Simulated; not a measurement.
## Si$_{2}$NH$_{9}$O: geometry relaxation (part 1 of 3)

Si$_{2}$NH$_{9}$O, computed with RKS PBE0-D4/def2-TZVP.

The geometry is a transition state displaced along its imaginary mode. The reaction was set up to form Si1–O7 and Si2–H6 and to break Si1–Si2 and H6–O7 (atoms counted from 1 in the order of the input); sticks are drawn by distance alone. Figures and captions count atoms from 1; the log counts them from 0 in places.

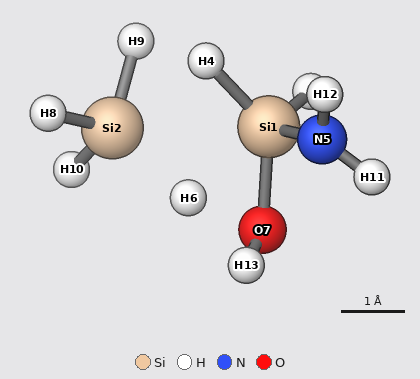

**Figure 1.** The starting structure (ball-and-stick view, seen at a tilt; atoms are numbered from 1 in the order of the input). Bond lengths as drawn: H–N 1.00 Å, H–O 0.96 Å, H–Si 1.47 to 1.55 Å, N–Si 1.70 Å and O–Si 1.70 Å.

## Input
```yaml
crystal:
  periodic: [false, false, false]
  atoms:
    - {symbol: Si, position_ang: [-0.505185, 0.670891, -0.002471]}
    - {symbol: Si, position_ang: [0.331650, -2.119438, 0.224825]}
    - {symbol: H, position_ang: [-1.863916, 0.204352, -0.406051]}
    - {symbol: H, position_ang: [-0.280699, 0.222539, 1.461725]}
    - {symbol: N, position_ang: [-0.195631, 2.328934, 0.219024]}
    - {symbol: H, position_ang: [0.538493, -0.753252, -0.853083]}
    - {symbol: O, position_ang: [0.398484, 0.537881, -1.431158]}
    - {symbol: H, position_ang: [1.344101, -2.099995, 1.320486]}
    - {symbol: H, position_ang: [-0.983740, -2.349535, 0.945540]}
    - {symbol: H, position_ang: [0.588108, -3.312063, -0.602204]}
    - {symbol: H, position_ang: [-0.319057, 2.948289, -0.560506]}
    - {symbol: H, position_ang: [-0.322125, 2.774315, 1.107607]}
    - {symbol: H, position_ang: [1.269514, 0.947081, -1.423836]}
basis:
  gaussian: {orbitals: def2-TZVP}
hamiltonian: {xc: pbe0, dispersion: d4}
relax: {f_tol: 0.005, max_steps: 200}
```

Machine: 8 threads of Arm Neoverse V2, 23 GiB of memory available, shared host.

Launched with:
```bash
dft run in.yaml --threads 8 --pin off --events-out ev --progress --plain --max-ram 19148MiB
```

## Output
```
Functional definition: PBE0
  name "PBE0"
  cite "Adamo & Barone, J. Chem. Phys. 110, 6158 (1999) doi:10.1063/1.478522"
  cite "Perdew, Burke & Ernzerhof, Phys. Rev. Lett. 77, 3865 (1996) doi:10.1103/PhysRevLett.77.3865"
  parent pbe
  parameter a = 0.25
  parameter kappa = 0.804
  parameter beta = 0.06672455060314922
  exchange = (1 - a)*pbe_x(kappa = kappa, mu = beta*pi^2/3) + a*exact_x
  correlation = pbe_c(beta = beta)
1238 factors; their error is unknown
mean field evaluation 1: about -19420.6729 eV, gradient 7.3e1 eV
mean field evaluation 2: about -19406.8831 eV, gradient 1.1e2 eV
mean field evaluation 4: about -19429.6975 eV, gradient 6.6e0 eV
mean field evaluation 8: about -19429.7790 eV, gradient 3.2e-2 eV
mean field evaluation 16: about -19429.8500 eV, gradient 5.2e-5 eV
mean field -19429.84998494 eV, -714.0338169212 hartree, gradient 5.2e-5 eV, S^2 0.000000; 0 other end points of the search recorded, 0 dependent functions left out
the calculation of the forces begins
reference -19429.85002151 eV, -714.0338182650 hartree; 26, 26 occupied and 164, 164 virtual orbitals, 1238 factors
relax step   1: F+E_penalty+E_count = -19430.06873056 eV  Δ(F+E_penalty+E_count) = +0.000e0 eV  max|allowed force component| = 2.546e0 eV/Å  Δτ_max = 0.0000 Å  (27 SCF iters, accepted)
these checks for a lower state are left out or cut short: starts, cluster_reference, orbital_swaps, neighbouring_geometries, increment
1238 factors; their error is unknown
mean field -19430.51069576 eV, -714.0580975961 hartree, gradient 1.8e-5 eV, S^2 0.000000; 0 other end points of the search recorded, 0 dependent functions left out
[... from here on the field's lines of each further geometry are left out, up to the last ...]
relax step   2: F+E_penalty+E_count = -19430.72638189 eV  Δ(F+E_penalty+E_count) = -6.577e-1 eV  max|allowed force component| = 2.587e0 eV/Å  Δτ_max = 0.1947 Å  (30 SCF iters, accepted)
relax step   3: F+E_penalty+E_count = -19431.22608443 eV  Δ(F+E_penalty+E_count) = -4.997e-1 eV  max|allowed force component| = 1.199e0 eV/Å  Δτ_max = 0.1947 Å  (30 SCF iters, accepted)
relax step   4: F+E_penalty+E_count = -19431.57113252 eV  Δ(F+E_penalty+E_count) = -3.450e-1 eV  max|allowed force component| = 2.015e0 eV/Å  Δτ_max = 0.1905 Å  (28 SCF iters, accepted)
relax step   5: F+E_penalty+E_count = -19431.80211051 eV  Δ(F+E_penalty+E_count) = -2.310e-1 eV  max|allowed force component| = 8.807e-1 eV/Å  Δτ_max = 0.2000 Å  (28 SCF iters, accepted)
relax step   6: F+E_penalty+E_count = -19431.90241232 eV  Δ(F+E_penalty+E_count) = -1.003e-1 eV  max|allowed force component| = 4.581e-1 eV/Å  Δτ_max = 0.1943 Å  (28 SCF iters, accepted)
relax step   7: F+E_penalty+E_count = -19431.94450951 eV  Δ(F+E_penalty+E_count) = -4.210e-2 eV  max|allowed force component| = 1.423e-1 eV/Å  Δτ_max = 0.2000 Å  (29 SCF iters, accepted)
relax step   8: F+E_penalty+E_count = -19431.94355680 eV  Δ(F+E_penalty+E_count) = +9.527e-4 eV  max|allowed force component| = 6.338e-1 eV/Å  Δτ_max = 0.1343 Å  (28 SCF iters, rejected (line search))
relax step   9: F+E_penalty+E_count = -19431.95281770 eV  Δ(F+E_penalty+E_count) = -8.308e-3 eV  max|allowed force component| = 1.434e-1 eV/Å  Δτ_max = 0.0671 Å  (29 SCF iters, accepted)
relax step  10: F+E_penalty+E_count = -19431.95968006 eV  Δ(F+E_penalty+E_count) = -6.862e-3 eV  max|allowed force component| = 1.502e-1 eV/Å  Δτ_max = 0.0972 Å  (28 SCF iters, accepted)
relax step  11: F+E_penalty+E_count = -19431.96223041 eV  Δ(F+E_penalty+E_count) = -2.550e-3 eV  max|allowed force component| = 1.568e-1 eV/Å  Δτ_max = 0.0905 Å  (30 SCF iters, accepted)
relax step  12: F+E_penalty+E_count = -19431.96432042 eV  Δ(F+E_penalty+E_count) = -2.090e-3 eV  max|allowed force component| = 7.037e-2 eV/Å  Δτ_max = 0.0548 Å  (30 SCF iters, accepted)
relax step  13: F+E_penalty+E_count = -19431.96550956 eV  Δ(F+E_penalty+E_count) = -1.189e-3 eV  max|allowed force component| = 8.156e-2 eV/Å  Δτ_max = 0.0362 Å  (30 SCF iters, accepted)
relax step  14: F+E_penalty+E_count = -19431.96661178 eV  Δ(F+E_penalty+E_count) = -1.102e-3 eV  max|allowed force component| = 1.007e-1 eV/Å  Δτ_max = 0.0597 Å  (30 SCF iters, accepted)
relax step  15: F+E_penalty+E_count = -19431.96714199 eV  Δ(F+E_penalty+E_count) = -5.302e-4 eV  max|allowed force component| = 8.817e-2 eV/Å  Δτ_max = 0.0667 Å  (29 SCF iters, accepted)
relax step  16: F+E_penalty+E_count = -19431.96736664 eV  Δ(F+E_penalty+E_count) = -2.246e-4 eV  max|allowed force component| = 7.155e-2 eV/Å  Δτ_max = 0.0085 Å  (32 SCF iters, accepted)
relax step  17: F+E_penalty+E_count = -19431.96765050 eV  Δ(F+E_penalty+E_count) = -2.839e-4 eV  max|allowed force component| = 3.997e-2 eV/Å  Δτ_max = 0.0234 Å  (31 SCF iters, accepted)
relax step  18: F+E_penalty+E_count = -19431.96778675 eV  Δ(F+E_penalty+E_count) = -1.363e-4 eV  max|allowed force component| = 2.356e-2 eV/Å  Δτ_max = 0.0277 Å  (29 SCF iters, accepted)
relax step  19: F+E_penalty+E_count = -19431.96789829 eV  Δ(F+E_penalty+E_count) = -1.115e-4 eV  max|allowed force component| = 1.980e-2 eV/Å  Δτ_max = 0.0312 Å  (29 SCF iters, accepted)
relax step  20: F+E_penalty+E_count = -19431.96798621 eV  Δ(F+E_penalty+E_count) = -8.792e-5 eV  max|allowed force component| = 2.587e-2 eV/Å  Δτ_max = 0.0281 Å  (29 SCF iters, accepted)
relax step  21: F+E_penalty+E_count = -19431.96805126 eV  Δ(F+E_penalty+E_count) = -6.505e-5 eV  max|allowed force component| = 1.681e-2 eV/Å  Δτ_max = 0.0172 Å  (30 SCF iters, accepted)
relax step  22: F+E_penalty+E_count = -19431.96810164 eV  Δ(F+E_penalty+E_count) = -5.038e-5 eV  max|allowed force component| = 8.923e-3 eV/Å  Δτ_max = 0.0194 Å  (30 SCF iters, accepted)
relax step  23: F+E_penalty+E_count = -19431.96812421 eV  Δ(F+E_penalty+E_count) = -2.256e-5 eV  max|allowed force component| = 7.884e-3 eV/Å  Δτ_max = 0.0133 Å  (30 SCF iters, accepted)
relax step  24: F+E_penalty+E_count = -19431.96814824 eV  Δ(F+E_penalty+E_count) = -2.403e-5 eV  max|allowed force component| = 9.379e-3 eV/Å  Δτ_max = 0.0111 Å  (31 SCF iters, accepted)
relax step  25: F+E_penalty+E_count = -19431.96817330 eV  Δ(F+E_penalty+E_count) = -2.505e-5 eV  max|allowed force component| = 1.194e-2 eV/Å  Δτ_max = 0.0121 Å  (30 SCF iters, accepted)
relax step  26: F+E_penalty+E_count = -19431.96819599 eV  Δ(F+E_penalty+E_count) = -2.269e-5 eV  max|allowed force component| = 2.550e-2 eV/Å  Δτ_max = 0.0220 Å  (30 SCF iters, accepted)
relax step  27: F+E_penalty+E_count = -19431.96821351 eV  Δ(F+E_penalty+E_count) = -1.752e-5 eV  max|allowed force component| = 1.843e-2 eV/Å  Δτ_max = 0.0060 Å  (31 SCF iters, accepted)
relax step  28: F+E_penalty+E_count = -19431.96822934 eV  Δ(F+E_penalty+E_count) = -1.583e-5 eV  max|allowed force component| = 8.228e-3 eV/Å  Δτ_max = 0.0066 Å  (31 SCF iters, accepted)
relax step  29: F+E_penalty+E_count = -19431.96824800 eV  Δ(F+E_penalty+E_count) = -1.866e-5 eV  max|allowed force component| = 4.495e-3 eV/Å  Δτ_max = 0.0141 Å  (31 SCF iters, accepted)
relax step  30: F+E_penalty+E_count = -19431.96825853 eV  Δ(F+E_penalty+E_count) = -1.053e-5 eV  max|allowed force component| = 1.336e-2 eV/Å  Δτ_max = 0.0193 Å  (31 SCF iters, accepted)
relax step  31: F+E_penalty+E_count = -19431.96826471 eV  Δ(F+E_penalty+E_count) = -6.179e-6 eV  max|allowed force component| = 1.146e-2 eV/Å  Δτ_max = 0.0022 Å  (23 SCF iters, accepted)
relax step  32: F+E_penalty+E_count = -19431.96827343 eV  Δ(F+E_penalty+E_count) = -8.713e-6 eV  max|allowed force component| = 7.541e-3 eV/Å  Δτ_max = 0.0028 Å  (23 SCF iters, accepted)
relax step  33: F+E_penalty+E_count = -19431.96828961 eV  Δ(F+E_penalty+E_count) = -1.619e-5 eV  max|allowed force component| = 1.565e-2 eV/Å  Δτ_max = 0.0127 Å  (31 SCF iters, accepted)
relax step  34: F+E_penalty+E_count = -19431.96829931 eV  Δ(F+E_penalty+E_count) = -9.699e-6 eV  max|allowed force component| = 3.160e-2 eV/Å  Δτ_max = 0.0129 Å  (30 SCF iters, accepted)
relax step  35: F+E_penalty+E_count = -19431.96831330 eV  Δ(F+E_penalty+E_count) = -1.399e-5 eV  max|allowed force component| = 3.086e-2 eV/Å  Δτ_max = 0.0025 Å  (22 SCF iters, accepted)
relax step  36: F+E_penalty+E_count = -19431.96838139 eV  Δ(F+E_penalty+E_count) = -6.809e-5 eV  max|allowed force component| = 4.408e-2 eV/Å  Δτ_max = 0.0206 Å  (30 SCF iters, accepted)
relax step  37: F+E_penalty+E_count = -19431.96841688 eV  Δ(F+E_penalty+E_count) = -3.549e-5 eV  max|allowed force component| = 6.649e-2 eV/Å  Δτ_max = 0.0144 Å  (30 SCF iters, accepted)
relax step  38: F+E_penalty+E_count = -19431.96846705 eV  Δ(F+E_penalty+E_count) = -5.017e-5 eV  max|allowed force component| = 6.543e-2 eV/Å  Δτ_max = 0.0057 Å  (31 SCF iters, accepted)
relax step  39: F+E_penalty+E_count = -19431.96857371 eV  Δ(F+E_penalty+E_count) = -1.067e-4 eV  max|allowed force component| = 7.477e-2 eV/Å  Δτ_max = 0.0195 Å  (30 SCF iters, accepted)
relax step  40: F+E_penalty+E_count = -19431.96864585 eV  Δ(F+E_penalty+E_count) = -7.213e-5 eV  max|allowed force component| = 6.982e-2 eV/Å  Δτ_max = 0.0132 Å  (31 SCF iters, accepted)
relax step  41: F+E_penalty+E_count = -19431.96873868 eV  Δ(F+E_penalty+E_count) = -9.283e-5 eV  max|allowed force component| = 6.567e-2 eV/Å  Δτ_max = 0.0211 Å  (30 SCF iters, accepted)
relax step  42: F+E_penalty+E_count = -19431.96879587 eV  Δ(F+E_penalty+E_count) = -5.719e-5 eV  max|allowed force component| = 5.406e-2 eV/Å  Δτ_max = 0.0112 Å  (30 SCF iters, accepted)
relax step  43: F+E_penalty+E_count = -19431.96885694 eV  Δ(F+E_penalty+E_count) = -6.108e-5 eV  max|allowed force component| = 2.639e-2 eV/Å  Δτ_max = 0.0074 Å  (31 SCF iters, accepted)
the calculation of the forces begins
reference -19431.78643323 eV, -714.1049800831 hartree; 26, 26 occupied and 164, 164 virtual orbitals, 1238 factors
relax step  44: F+E_penalty+E_count = -19431.96888440 eV  Δ(F+E_penalty+E_count) = -2.746e-5 eV  max|allowed force component| = 4.393e-3 eV/Å  Δτ_max = 0.0083 Å  (30 SCF iters, accepted)
1238 factors; their error is unknown
mean field evaluation 320: about -19431.5914 eV, gradient 7.8e0 eV
```

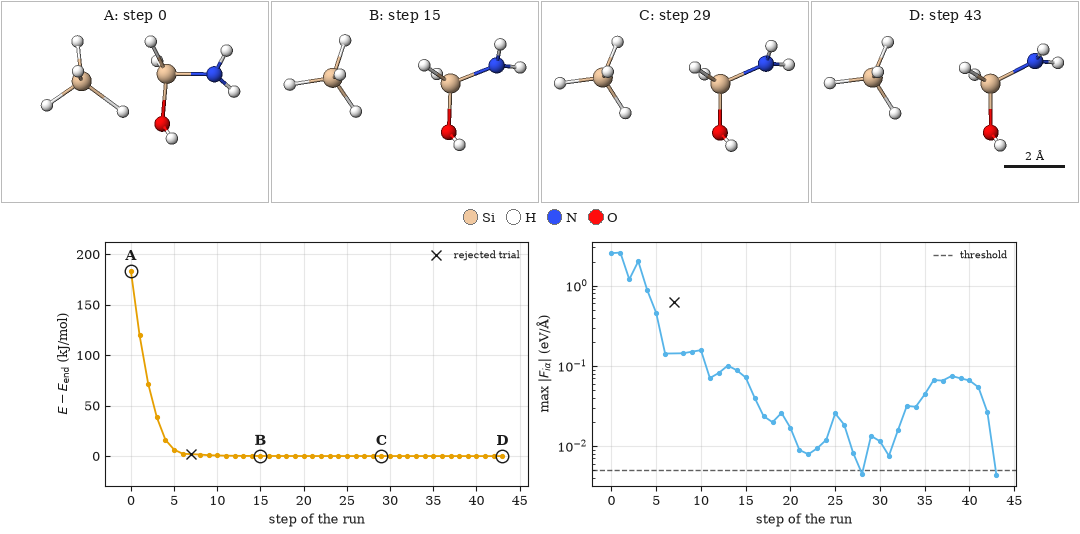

**Figure 2.** Frames of the relaxation (ball-and-stick view, seen on its broad side) above the curves, on which the letters mark them (the first geometry is step 0 here and step 1 in the log).

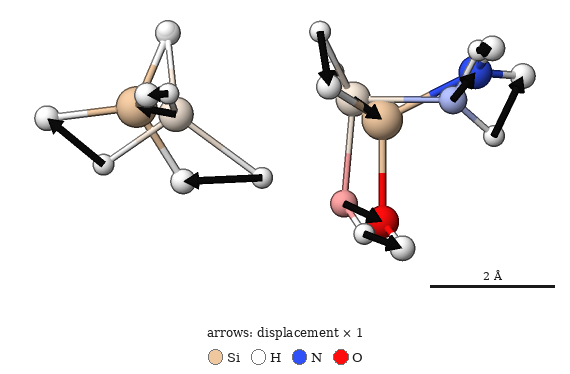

**Figure 3.** Start (faint) and end (solid) with the displacements as black arrows, at true length (ball-and-stick view, seen on its broad side). The two geometries are laid on each other by the best rigid fit. H6 moves most after the best rigid fit: 1.29 Å. By element the largest moves are H 1.29 Å, O 0.71 Å, Si 0.65 Å, N 0.63 Å. Among the contacts that change: Si2–H6 1.752 → 1.484 Å, Si1–H4 1.548 → 1.489 Å, Si1–O7 1.696 → 1.649 Å, Si2–H9 1.517 → 1.485 Å. Among the angles that change: H4–Si1–O7 134.2° → 110.7°, N5–Si1–O7 95.1° → 116.3°, H6–Si2–H9 120.8° → 109.7°. Over 43 geometry steps the energy falls by 183.3 kJ/mol. The largest force component goes from 2.5 to 0.0044 eV/Å. The line search rejected the trial step at point 7 (counted from 0) and went back. (Atoms are counted from 1 in the order of the input.)

```
mean field -19431.78639439 eV, -714.1049786561 hartree, gradient 5.3e-5 eV, S^2 0.000000; 1 other end points of the search recorded, 0 dependent functions left out
the calculation of the forces begins
reference -19431.78643323 eV, -714.1049800831 hartree; 26, 26 occupied and 164, 164 virtual orbitals, 1238 factors
Total energy: -19431.96892323 eV, -714.1116864672 hartree
Atom 0 at    -0.312092     1.147609    -0.265374 Å, force    -0.004380     0.000640     0.000488 eV/Å
Atom 1 at     0.298220    -2.758903     0.341423 Å, force    -0.001328     0.001147    -0.000604 eV/Å
Atom 2 at    -1.544048     0.475762    -0.732836 Å, force    -0.000376     0.000981    -0.000296 eV/Å
Atom 3 at     0.369798     0.395620     0.823362 Å, force     0.001132     0.000526    -0.000548 eV/Å
Atom 4 at    -0.677892     2.660957     0.428897 Å, force     0.002433    -0.004392    -0.001331 eV/Å
Atom 5 at     0.539832    -2.040762    -0.934689 Å, force     0.000225     0.000351    -0.000082 eV/Å
Atom 6 at     0.619570     1.174621    -1.625226 Å, force     0.001015     0.001743     0.003055 eV/Å
Atom 7 at     1.384151    -2.445441     1.304446 Å, force     0.003356     0.000402     0.000964 eV/Å
Atom 8 at    -1.005935    -2.338724     0.912716 Å, force    -0.001605    -0.000803    -0.000488 eV/Å
Atom 9 at     0.276523    -4.223307     0.090317 Å, force    -0.000638    -0.000874     0.000182 eV/Å
Atom 10 at    -1.247910     3.358909    -0.017172 Å, force    -0.000102    -0.001096    -0.001051 eV/Å
Atom 11 at    -0.187106     3.017610     1.229733 Å, force    -0.000286     0.002133     0.001608 eV/Å
Atom 12 at     1.486886     1.576049    -1.555700 Å, force     0.000555    -0.000761    -0.001896 eV/Å
Dipole moment:     0.184477     0.443268     0.191756 e Å
```

## Trajectory as extended XYZ (Å, eV, eV/Å), 44 frames, from step=1 to step=44
```
13
Properties=species:S:1:pos:R:3:forces:R:3 step=1 energy=-19430.06873
Si   -0.5052    0.6709   -0.0025   -0.2699   0.5189   0.9510
Si    0.3317   -2.1194    0.2248    0.0098   0.4214  -0.1131
H    -1.8639    0.2044   -0.4061    0.2646   0.0292  -0.0549
H    -0.2807    0.2225    1.4617    0.1388  -0.0755  -0.9837
N    -0.1956    2.3289    0.2190   -0.1593   0.3219   0.1460
H     0.5385   -0.7533   -0.8531   -0.3350  -2.5459   1.4246
O     0.3985    0.5379   -1.4312    0.1350   0.6514  -0.9244
H     1.3441   -2.1000    1.3205    0.0816   0.0449  -0.0800
H    -0.9837   -2.3495    0.9455    0.2769   0.2247  -0.3971
H     0.5881   -3.3121   -0.6022    0.0534  -0.3289  -0.1611
H    -0.3191    2.9483   -0.5605   -0.0002   0.3282  -0.0027
H    -0.3221    2.7743    1.1076   -0.1037   0.1685   0.0994
H     1.2695    0.9471   -1.4238   -0.0920   0.2411   0.0959
13
Properties=species:S:1:pos:R:3:forces:R:3 step=2 energy=-19430.72638
Si   -0.5136    0.7486    0.0109    0.1875   0.6205  -0.3423
Si    0.3732   -2.2002    0.2175   -0.1753   0.4128  -0.3200
H    -1.8458    0.2488   -0.4117    0.0453   0.0578   0.0248
H    -0.2362    0.2123    1.3932    0.1765  -0.0288  -0.4617
N    -0.2242    2.4184    0.2270   -0.1724   0.0295   0.0896
H     0.4546   -0.8880   -0.7404    0.0898  -2.5868   1.1945
O     0.3986    0.5008   -1.4045   -0.2084   1.2607  -0.1796
H     1.3951   -2.1336    1.3020   -0.0036  -0.0221  -0.0507
H    -0.9761   -2.3320    0.8677    0.2156  -0.0004  -0.1151
H     0.6120   -3.4096   -0.6094    0.0423  -0.1332   0.0028
H    -0.3280    3.0429   -0.5545   -0.0408   0.1670   0.0589
H    -0.3728    2.8663    1.1134   -0.0462   0.1188   0.0357
H     1.2632    0.9254   -1.4113   -0.1101   0.1042   0.0631
13
Properties=species:S:1:pos:R:3:forces:R:3 step=3 energy=-19431.22608
Si   -0.5127    0.7888   -0.0088    0.5075   0.4892  -0.9223
Si    0.3727   -2.2304    0.2195   -0.0336  -0.8639   0.5587
H    -1.8412    0.2644   -0.4167    0.0302   0.0786   0.0092
H    -0.2084    0.2076    1.3454    0.1908  -0.0322  -0.3653
N    -0.2376    2.4536    0.2331   -0.1968   0.0559   0.2115
H     0.4516   -1.0673   -0.6646    0.0671  -0.5134   0.0046
O     0.3951    0.5641   -1.4278   -1.1986   0.2731   0.4233
H     1.3984   -2.1407    1.2966   -0.0074  -0.0238  -0.0537
H    -0.9689   -2.3358    0.8588    0.0380  -0.0163  -0.0448
H     0.6163   -3.4348   -0.6068    0.0331  -0.2009   0.0142
H    -0.3368    3.0845   -0.5435   -0.0489   0.1616   0.0557
H    -0.3847    2.8902    1.1249   -0.0505   0.1534   0.0441
H     1.2561    0.9559   -1.4102    0.6693   0.4388   0.0647
13
Properties=species:S:1:pos:R:3:forces:R:3 step=4 energy=-19431.57113
Si   -0.5103    0.8935   -0.0616    0.6345   0.2529  -0.9091
Si    0.3855   -2.4120    0.2756   -0.1250  -0.0328   0.0556
H    -1.8333    0.3456   -0.4506   -0.0416   0.1163  -0.0163
H    -0.1421    0.2375    1.2345    0.1534   0.0302  -0.2183
N    -0.2737    2.5560    0.2488   -0.1769  -0.0101   0.1377
H     0.4340   -1.2421   -0.6188    0.1072  -0.2440  -0.0924
O     0.3723    0.6833   -1.4894    1.4815   0.8890   0.7885
H     1.4229   -2.2573    1.3299   -0.0239  -0.1059  -0.0074
H    -0.9706   -2.4481    0.8898    0.0836  -0.1308   0.0340
H     0.6272   -3.6163   -0.5546    0.0165  -0.1596   0.1103
H    -0.3865    3.2176   -0.5018   -0.0667   0.1040   0.1021
H    -0.4213    2.9559    1.1595   -0.0277   0.0956  -0.0167
H     1.2960    1.0864   -1.4614   -2.0148  -0.8047   0.0322
13
Properties=species:S:1:pos:R:3:forces:R:3 step=5 energy=-19431.80211
Si   -0.4818    0.9956   -0.0725    0.5215   0.0397  -0.8807
Si    0.3841   -2.5418    0.2691   -0.1036  -0.0365   0.0671
H    -1.7971    0.4264   -0.4591   -0.0516   0.1223   0.0156
H    -0.0401    0.3134    1.1720    0.1013   0.0040   0.0091
N    -0.3153    2.6672    0.2471   -0.1638   0.0379  -0.0451
H     0.4245   -1.4169   -0.6774    0.0959  -0.0318  -0.1504
O     0.4215    0.7389   -1.4643    0.4876   0.4682   0.6895
H     1.4331   -2.3564    1.3056   -0.0093  -0.0656   0.0006
H    -0.9599   -2.5397    0.9045    0.0345  -0.1132   0.0555
H     0.6067   -3.8016   -0.4822    0.0030  -0.0964   0.0786
H    -0.5235    3.3327   -0.4837   -0.0184  -0.0205   0.1444
H    -0.4695    3.0494    1.1639   -0.0177   0.0500   0.0494
H     1.3172    1.1329   -1.4232   -0.8795  -0.3579  -0.0336
```

Timing: the PBE0-D4/def2-TZVP run behind this (13 atoms in its input) took 65 s on 8 threads of Arm Neoverse V2. The machine was shared with other jobs. The program was a development build.
